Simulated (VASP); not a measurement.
# Where the states of RuS₂ lie

RuS₂ in the cubic space group Pa3̄, with a = 5.628 Å. An r²SCAN calculation by VASP (5 × 5 × 5 k-points). The cell was relaxed with r²SCAN. Zero is the top of the valence band.

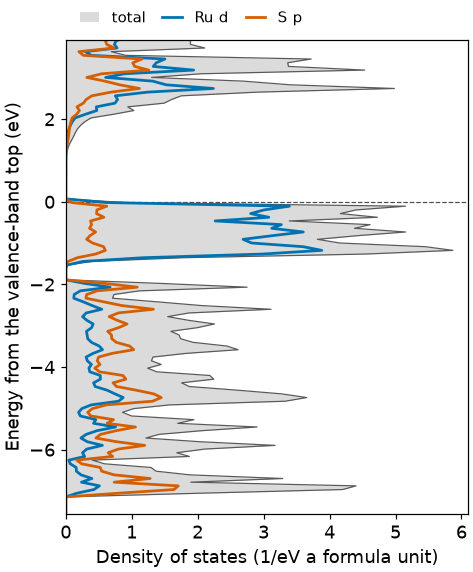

A gap of 0.92 eV parts the filled from the empty states on this mesh. The filled states reach without a break from zero down to about −1.5 eV and hold 6 electrons a formula unit; taken together they are mostly Ru d (about 70 %). The next group, from −7.1 to −2.0 eV, holds 10 electrons: mainly S p (about 40 %). The run's other 10 electrons a formula unit lie deeper. In the first eV above the gap the states are a mix of S p (35 %) and Ru d (25 %). r²SCAN as a rule gives too small a gap, so the measured one is probably larger. Just above the gap the states are so sparse that the curve seems empty up to about 1.3 eV. Shares are parts of the total, and like the curves by orbital they count only what lies inside spheres round the atoms.

Cost of the run (VASP, SCF and DOS, r2SCAN, RuS2, 12 atoms, k-mesh 5×5×5, cutoff 400 eV): 42 s of wall time on 8 MPI ranks of Intel Xeon 6975P-C (Granite Rapids), shared host.
